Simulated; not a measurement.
# The substitutional impurity W_Al in AlN (P6_3mc) at charge +2, part 2 of 2

One charge state (+2) of a substitutional impurity in AlN (P6_3mc), run in a cell of 72 host atoms with 1 Al taken out and 1 W put in.

Plane-wave PAW DFT, r2SCAN; relaxation and single points of a defect supercell at fixed charge in a uniform background.

So far: The structure; Geometry, r2SCAN.

## (2) Geometry, r2SCAN (continued)

Level of this step: plane-wave PAW DFT, r2SCAN; relaxation of all atoms of a defect supercell at fixed charge in a uniform background; PAW set soft_1.

The steps of the relaxation:

| step | energy less that of the first step (eV) | largest force component (eV/Å) |
| --- | --- | --- |
| 1 | 0.0000 | 3.1112 |
| 2 | -2.2768 | 1.2168 |
| 3 | -2.6270 | 1.7007 |
| 4 | -3.0219 | 0.6526 |
| 5 | -3.0703 | 0.0777 |
| 6 | -3.0717 | 0.0599 |
| 7 | -3.0719 | 0.0126 |

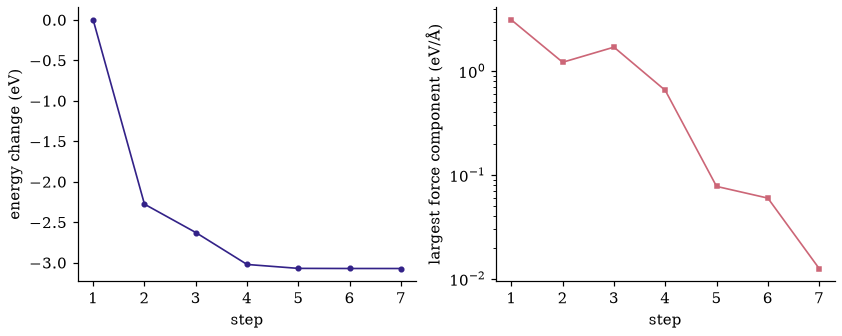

Energy and largest force along the relaxation.

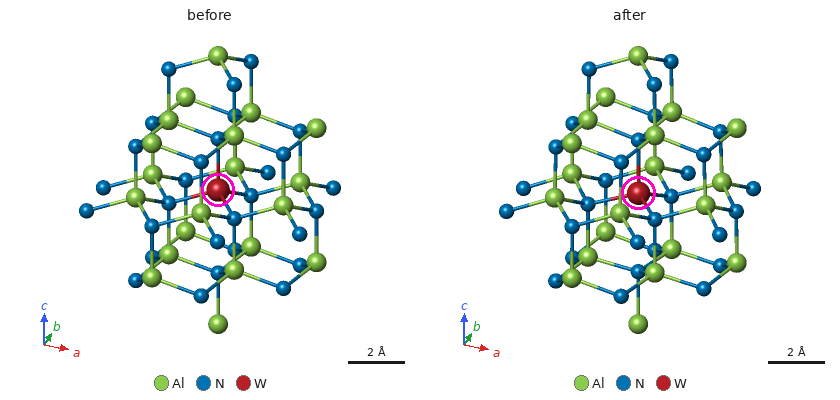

Before and after: the atoms that start within 5 Å of the centre. W34, which moves most, is ringed if it is among them.

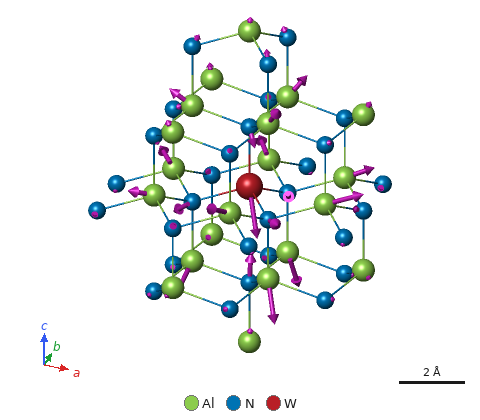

Displacements in the relaxation from the typed sites near the centre, exaggerated, the mean shift taken out; the longest in the cell stands for 0.10 Å.

The atoms that moved most (Å, from the sites as typed, ahead of the random displacement, the mean shift of all atoms taken out):

| atom | dx | dy | dz | length |
| --- | --- | --- | --- | --- |
| W34 | 0.032 | -0.014 | -0.098 | 0.104 |
| Al33 | 0.035 | -0.021 | -0.083 | 0.092 |
| Al41 | -0.004 | 0.038 | -0.080 | 0.088 |
| Al9 | -0.034 | -0.016 | -0.079 | 0.088 |
| Al26 | 0.011 | -0.081 | 0.030 | 0.087 |
| Al58 | 0.075 | 0.028 | 0.028 | 0.084 |
| Al42 | -0.057 | 0.037 | 0.030 | 0.074 |
| N35 | 0.061 | -0.040 | 0.007 | 0.073 |

The largest force component ends at 0.0126 eV/Å, within the tolerance of 0.02 eV/Å. The energy fell by 3.07 eV, counted from the randomly displaced start.

Neighbours of W34 at the end:

| atom | distance (Å) |
| --- | --- |
| N35 | 1.895 |
| N43 | 1.927 |
| N11 | 1.932 |
| N40 | 1.965 |
| N36 | 2.918 |
| Al33 | 3.060 |
| Al41 | 3.084 |
| Al9 | 3.088 |

## (3) Single point

Defect states can disperse in a cell of this size, so the energy is taken again at a 2×2×2 shifted mesh, on the relaxed structure. This run also reports how far each state near the gap is spread, and the spin density at the nuclei.

The sampling is now a 2×2×2 shifted mesh.

The input, qp2_M1.point/input.yaml:

```yaml
crystal:
  checkpoint: "../qp2_M1.relax.run"
  host: checkpoint
total_charge: 2
basis:
  ecutwfc: 500
  xc_grid: 2
hamiltonian:
  xc: r2scan
  pseudopotentials: { kind: paw, paw: { folder: soft_1 } }
kpoints:
  mp_grid: { grid: [2, 2, 2], shift: [0.5, 0.5, 0.5] }
magnetization:
  spin_polarized: true
  initial_magnetization: 1
  spin_locking: { lock_magnetization: hard }
scf:
  occupations: { method: fermi_dirac, width: 0.01 }
  max_iter: 60
output:
  forces: true
  eigenvalues: true
  charged_corrections:
    epsilon: [4.49, 4.49, 4.72]
    static_epsilon: [8.15, 8.15, 9.65]
    defect_position: [0.444444, 0.555556, 0.499602]
  eigenstates: { localisation: true }
  populations: true
  efg: {}
checkpoint:
  read: "../qp2_M1.relax.run"
  write: "../qp2_M1.point.run"
  compress: false
  write_wavefunctions: false
  write_every: 100000
```

Launch:

```
dft run input.yaml --threads 8 --pin off --max-ram 15073MiB --backend cpu --events-out ev --progress --plain --runs-dir out
```

Numbers of over 12 decimals in the logs are rounded to 6 here.

The log of the run:

```text
[...]
crystal.checkpoint: the structure is that of <dir>, a `relax` run, at its step 7: its result, under r2scan at a charge of 2 e; 72 atoms read, 1 with a starting moment; crystal.structure_sha256 for this input is
W: output.efg is read without spin–orbit coupling, which moves field gradients at and beside such atoms by some per cent and up to a factor of two; PAW files take it under magnetization.noncollinear and magnetization.spin_orbit
[...]
Crystal: 72 atoms, lattice volume = 748.907 Å³
Basis set: ecut = 500 eV, 18913 PW (Γ), exchange–correlation on 144×144×150 points (8 copies of the dense FFT grid, shifted against one another)
Bands: 221, of which v1, the nominal top of the filled ones, is band 149 counted from 1 (148 counted from 0)
Symmetry: 1 space group operations
[...]
k-points: 4 of 8 (time reversal used)
[...]
Stability of the state it starts from, as read at its close in the collinear treatment: not read, because the mixer in use, unlike msr1, does not test its closes by its own steps (another_mixer); its run was given moments
Starting moments: Σ|m| = 1 μB on 1 of 72 sites; this step starts from the density that it was given
[...]
SCF iter  12: F=-43297.379974 eV  HF=-43297.379974 eV  |F-HF|=2.90e-9  |Δ(HF+E_count)|=   4.45e-9  Δρ=4.51e-7 (↑4.51e-7 ↓4.41e-7)  dr2=4.10e-9  dr2_τ=4.63e-11  dr2_m=1.99e-10  M=1.000 μB ∫|m|=1.130 μB  ethr=8.75e-12  ⟨swp⟩=3.9  Hψ=4834  notcnv=0
SCF 1 converged in 12 iterations: F = -43297.379974 eV  dr2 = 4.10e-9
[...]
this state was not tested for a lower state beside it, because the mixer in use, unlike msr1, does not test its closes by its own steps (another_mixer; see scf.mixing.algorithm and scf.lower_state_search)
SCF converged after 12 iterations
Magnetization: 1.0000 μB (149.0000 up, 148.0000 down)
Absolute magnetization: 1.1349 μB (∫|ρ↑−ρ↓|, with the PAW one-centre terms)
[...]
Per-site moments (μB) at R_I (Å): [(1.8166172995659134e-5, 0.775243), (0.000105634, 0.768507), (-1.97585858320726e-5, 0.772419), [... 69 left out ...]
Free energy (F): -43297.379974 eV
[...]
Internal energy: -43297.379974 eV  (E = F + TS)
E sigma→0 (E₀):  -43297.379974 eV
Fermi energy:    9.671938 (↑ 9.671938, ↓ 8.690707) eV
[...]
--- Forces (eV/Å), atoms counted from 1 ---
  atom   1  Al     0.02317872    -0.01538479    -0.02044022
  atom   2  Al     0.01624780     0.02900757    -0.00394754
  [... 8 atoms left out ...]
  atom  11  N      0.05198015    -0.10056858     0.05019027
  [... 1 atom left out ...]
  atom  13  Al     0.02344402    -0.01917506    -0.01804749
  [... 20 atoms left out ...]
  atom  34  W     -0.10671151     0.06667319    -0.05984688
  atom  35  N      0.04187522    -0.02450978     0.03600070
  atom  36  N     -0.04449954     0.02721811     0.03939244
  atom  37  Al     0.02762354    -0.01619436    -0.02447249
  [... 2 atoms left out ...]
  atom  40  N     -0.02630603     0.01402872    -0.00760622
  [... 2 atoms left out ...]
  atom  43  N      0.10956749     0.00387019     0.05162852
  [... 1 atom left out ...]
  atom  45  Al     0.02864916    -0.01265418    -0.01740781
  [... 27 atoms left out ...]
  max |Σ_I F_I| component: 8.32e-3 eV/Å
--- PAW observables at the nuclei: V_zz in 10²¹ V/m², potentials from the cell's mean, atoms counted from 1 ---
  [... 2 lines on atoms farther from the defect left out ...]
  atom   2  Al V_zz =    +2.332727   η = 0.3175   by run symmetry: allowed
            electrostatic potential = -1230.995075 V   contact ρ = 10108.086998 e/Å³   contact ρ_s (e/Å³): all electrons -0.000004, valence +0.000757
  [... 16 lines on atoms farther from the defect left out ...]
  atom  11  N  V_zz =    -1.436356   η = 0.3369   by run symmetry: allowed
[...]
atom  13  Al V_zz =    +1.905934   η = 0.2271   by run symmetry: allowed
[...]
atom  34  W  V_zz =   +22.317481   η = 0.3507   by run symmetry: allowed
[...]
atom  35  N  V_zz =    +1.007999   η = 0.1253   by run symmetry: allowed
[...]
atom  36  N  V_zz =    +1.240078   η = 0.0550   by run symmetry: allowed
[...]
atom  37  Al V_zz =    +2.160965   η = 0.1387   by run symmetry: allowed
[...]
atom  40  N  V_zz =    -1.611130   η = 0.2604   by run symmetry: allowed
[...]
atom  43  N  V_zz =    -1.328593   η = 0.4813   by run symmetry: allowed
[...]
atom  45  Al V_zz =    +1.943281   η = 0.2229   by run symmetry: allowed
[...]
F Makov-Payne    = n/a  (the rows are of the electrons' constant alone; dft place-levels tells what screens the charge)
[...]
--- Band table (eV; the first three rows and the last of 8) ---
[...]
[... further k-points left out ...]
--- Löwdin populations: 72 sites ---
  site symbol       q [e]    m [muB]
     0     Al      1.8435     0.0001
     1     Al      1.8592     0.0023
  [... 8 atoms left out ...]
    10      N      5.8643     0.0309
  [... 1 atom left out ...]
    12     Al      1.8636     0.0088
  [... 20 atoms left out ...]
    33      W     12.5271     0.8071
    34      N      5.8429     0.0013
    35      N      6.0523    -0.0022
    36     Al      1.8616     0.0029
  [... 2 atoms left out ...]
    39      N      5.8706     0.0354
  [... 2 atoms left out ...]
    42      N      5.8617     0.0273
  [... 1 atom left out ...]
    44     Al      1.8634     0.0083
  [... 27 atoms left out ...]
  spilling = 0.007980 (of n_electrons = 297.000000)
```

Elapsed: 2.3 min, on 8 threads of Arm Neoverse V1, shared host; peak memory 7.5 GiB.

Under r2SCAN at a 2×2×2 shifted mesh the largest force component on this structure is 0.11 eV/Å, so it isn't at rest in these settings.

From eigenstates.tsv, first k-point; energies on the run's zero. The participation number counts the atoms that a state is spread over, of 72; bands count from 0.

| spin | band | energy (eV) | occupation | participation | largest share on | share |
| --- | --- | --- | --- | --- | --- | --- |
| down | 142 | 6.670 | 1.00 | 33.4 | N55 | 0.07 |
| down | 143 | 6.690 | 1.00 | 32.1 | N39 | 0.06 |
| down | 144 | 6.790 | 1.00 | 42.7 | N36 | 0.04 |
| down | 145 | 6.881 | 1.00 | 34.0 | N23 | 0.06 |
| down | 146 | 6.934 | 1.00 | 36.4 | N56 | 0.05 |
| down | 147 | 7.019 | 1.00 | 38.3 | N24 | 0.05 |
| down | 148 | 10.414 | 0.00 | 3.0 | W34 | 0.55 |
| down | 149 | 10.928 | 0.00 | 3.1 | W34 | 0.55 |
| down | 150 | 11.408 | 0.00 | 5.6 | W34 | 0.38 |
| down | 151 | 11.529 | 0.00 | 5.0 | W34 | 0.42 |
| down | 152 | 12.067 | 0.00 | 6.0 | W34 | 0.38 |
| up | 143 | 6.688 | 1.00 | 32.0 | N39 | 0.06 |
| up | 144 | 6.781 | 1.00 | 42.7 | N55 | 0.04 |
| up | 145 | 6.880 | 1.00 | 34.1 | N23 | 0.06 |
| up | 146 | 6.930 | 1.00 | 36.3 | N56 | 0.05 |
| up | 147 | 7.014 | 1.00 | 38.1 | N24 | 0.05 |
| up | 148 | 9.395 | 1.00 | 3.2 | W34 | 0.54 |
| up | 149 | 10.003 | 0.00 | 3.1 | W34 | 0.55 |
| up | 150 | 11.186 | 0.00 | 5.6 | W34 | 0.39 |
| up | 151 | 11.341 | 0.00 | 5.1 | W34 | 0.41 |
| up | 152 | 11.905 | 0.00 | 5.6 | W34 | 0.39 |
| up | 153 | 13.186 | 0.00 | 53.4 | W34 | 0.04 |

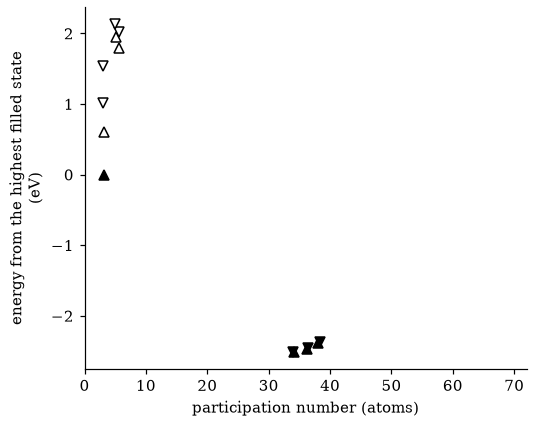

States next to the filling edge at the first k-point: energy against spread. Filled marks are occupied, open marks empty; triangles up and down are the spins.

Under r2SCAN at the first k-point of a 2×2×2 shifted mesh, the highest filled state is spin up, spread over 3 of 72 atoms, and the lowest empty one, 0.61 eV above it, is spin up, spread over 3 of 72 atoms.

Valence electrons by atom (Löwdin), nearest atoms first, with the excess over far atoms of the same element, which can also hold differences between inequivalent host sites (the log counts sites from 0):

| atom | distance from the centre (Å) | electrons | excess |
| --- | --- | --- | --- |
| W34 | 0.11 | 12.527 | - |
| N40 | 1.86 | 5.871 | -0.187 |
| N11 | 1.95 | 5.864 | -0.193 |
| N43 | 1.95 | 5.862 | -0.196 |
| N35 | 1.95 | 5.843 | -0.215 |
| N36 | 3.02 | 6.052 | -0.005 |
| Al13 | 3.11 | 1.864 | 0.017 |
| Al45 | 3.12 | 1.863 | 0.017 |

The largest moments in the atoms' spheres: W34 0.36, N40 0.03, N11 0.03, N43 0.02, N35 0.00, Al13 0.00 μB.

Isotropic hyperfine couplings from the contact spin densities (Fermi contact term with core polarisation, no dipolar part), the largest:

| atom | isotope | distance from the centre (Å) | contact spin density (e/Å³) | A (MHz) |
| --- | --- | --- | --- | --- |
| W34 | 183W | 0.11 | -3.64 | -101.6 |
| Al9 | 27Al | 3.16 | 0.182 | 31.4 |
| Al41 | 27Al | 3.16 | 0.158 | 27.3 |
| Al42 | 27Al | 3.17 | 0.152 | 26.2 |
| Al10 | 27Al | 3.17 | 0.139 | 23.9 |
| Al13 | 27Al | 3.11 | 0.130 | 22.5 |
| Al26 | 27Al | 3.18 | 0.128 | 22.1 |
| Al45 | 27Al | 3.12 | 0.116 | 20.0 |
| Al58 | 27Al | 3.18 | 0.111 | 19.2 |
| N15 | 14N | 4.75 | 0.0209 | 1.0 |

From the caveats of place-levels on the r2SCAN run of this state at a 2×2×2 shifted mesh, each cut to its opening words:

- charge +2 (1 μB): it parts from the run that its charge is read beside by 2 carriers, of which the mean alone is read, by its potential at epsilon [4.49, 4.49, 4.72], taken for [...]
- charge +2 (1 μB): its alignment with the host at atomic sites is doubtful: the mean over the far sites moves by -0.0519 eV from their farther parts to their nearer, more than [...]
- charge +2 (1 μB): its displacements don't fall off away from the defect: farther atoms stand 0.012 Å off the host's places
- charge +2 (1 μB): flagged: stability check not made

## (4) Summary of results

```
charge                                                                 : +2
total moment                                                           : 1.00 μB, locked in the input
energy gained in the first finished relaxation of this state as set up : 3.07 eV, from the randomly displaced start
largest displacement from the ideal sites                              : 0.10 Å
neighbours of W34                                                      : N 1.89, N 1.93, N 1.93, N 1.97, N 2.92, Al 3.06, Al 3.08, Al 3.09 Å
correction by place-levels, image charge and alignment (r2SCAN)        : 1.67 eV
move of W34 off its site                                               : 0.10 Å
highest filled state at the first k-point                              : spin up, spread over 3 of 72 atoms
lowest empty state at the first k-point                                : 0.61 eV above it, spin up, spread over 3 of 72 atoms
largest contact hyperfine coupling                                     : -102 MHz (183W, W34)
```

At charge +2 the cell relaxes by 3.07 eV from its start (a figure that depends in part on that start) in its first finished relaxation; after the last one (r2SCAN) atoms stand up to 0.10 Å from the ideal sites; at the first k-point the highest filled state is spread over 3 of 72 atoms and the lowest empty one lies 0.61 eV above it. place-levels (r2SCAN) holds charge +2 at 1 μB, and puts (+2/+1) at 1.75 eV above the valence top, with a gap of 4.88 eV. The energy fell by 3.072 eV from the randomly displaced start; against the sites as typed, W34 ends farthest off, by 0.10 Å, once the mean shift is taken out. Against a neutral run at the same places, place-levels reads the difference in charge as narrow (1.09 Å where it is widest against the cell, wide from 1.40 Å); the carrier so read can be that of either run. What this leaves open: r2SCAN makes the gap too small and tends to spread out bound carriers; spin–orbit coupling, which can matter with heavy atoms, is left out; force components of up to 0.11 eV/Å remain in a run at the final settings.

[Logs are printed without paths, hosts, clocks, repeated set-up lines and the standing remarks that a program may print on its own settings, such as how far it seeks lower states.]

[Hosts, paths, dates, database ids (printed as entryN), source tags and the programs' standing remarks are cut or masked in the printed files.]

[A defect's name tells the site on which it was built; relaxed atoms can leave that site.]

[For some hosts the program warned that the k-mesh of the response run may be too coarse for force constants and the static dielectric constant; such warnings are not shown here.]
